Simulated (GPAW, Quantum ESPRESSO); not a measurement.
CuRhO2 (R-3m), Cu L₃ edge of atom 2, with 2 O at 1.91 Å (linear, site symmetry -3m). Method: GPAW, LDA, full core hole (charged cell), 16-atom cell with 6.2 Å between holes, 3×3×3 k points, dipole transitions, Gaussian full width 0.9 eV up to 4 eV, rising linearly to 3.5 eV at 25 eV.

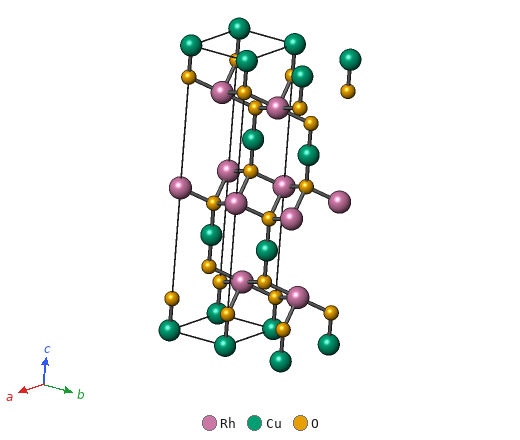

The structure (rhodium pink, copper teal, oxygen orange). 1×2×1 conventional cells are drawn. Some periodic images of atoms are drawn too.

```xyz
4
Lattice="1.5375 0.8877 5.7217 -1.5375 0.8877 5.7217 0.0000 -1.7754 5.7217" Properties=species:S:1:pos:R:3 pbc="T T T"
Rh    0.0000    0.0000    8.5825
Cu    0.0000    0.0000    0.0000
O     0.0000    0.0000   15.2597
O     0.0000    0.0000    1.9053
```

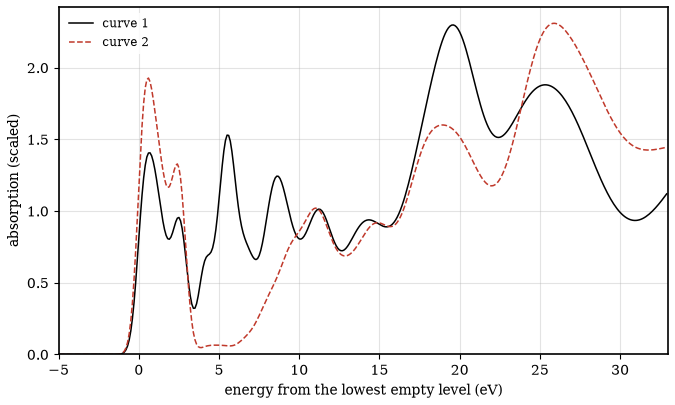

Energy from the lowest empty level; a common scale on which the isotropic spectrum has a mean of 1 over the first 20 eV.

The database entry behind the starting cell differs from later determinations by our own check (c about 0.4 % long), so it need not match the best structure at ambient conditions.

Question: The curves are for the electric vector along different Cartesian axes of the cell as given, averaged over the symmetry-equivalent atoms. Which is which?

Curve 1: along x (⊥ c) (the other in-plane axis gives the same curve within 3 %), main maxima 0.7 eV (1.41), 5.5 eV (1.53), 19.6 eV (2.30) and 25.3 eV (1.88). Curve 2: along z (c), main maxima 0.6 eV (1.93), 18.9 eV (1.60) and 25.9 eV (2.31). At an L edge the dipole rule selects empty d (and weakly s) states on the absorber. Each direction probes the empty orbitals that point along it. The hole lies in one spin channel, while the script sums the empty states of both and takes the lower zero; where the two channels are split, this blurs and shifts the curve. Only the L₃ part is meant: spin–orbit coupling of the core level isn't computed and the L₂ copy isn't added.

Wall times of the underlying runs (GPAW, LDA, spin-polarised, CuRhO2, cutoff 500 eV), all on 4 MPI ranks of Arm Neoverse V2, shared host:

| run | atoms | k-mesh | spectrum's k-mesh | empty bands | core hole | wall time |
| --- | --- | --- | --- | --- | --- | --- |
| SCF | 4 | 9×9×9 | – | – | – | 2.1 min |
| core-level spectrum | 16 | 3×3×3 | 3×3×3 | 134 | FCH | 4.6 min |

[Banner, clock and machine lines of the logs are left out without a mark of their own.]

[Logs are printed without paths, hosts, clocks, repeated set-up lines and the standing remarks that a program may print on its own settings, such as how far it seeks lower states.]

[Hosts, paths, dates, database ids (printed as entryN), source tags and the programs' standing remarks are cut or masked in the printed files.]

[Lists of maxima count a maximum above −3 eV only where it reaches 4 % of the highest in the window and stands out from its surroundings by 2 % of it (1.5 % where it reaches 55 %); shoulders and weaker maxima are passed over, and of the rest the first, up to two pre-edge ones and the few strongest are named.]

[This study's Quantum ESPRESSO runs used version 7.5.]
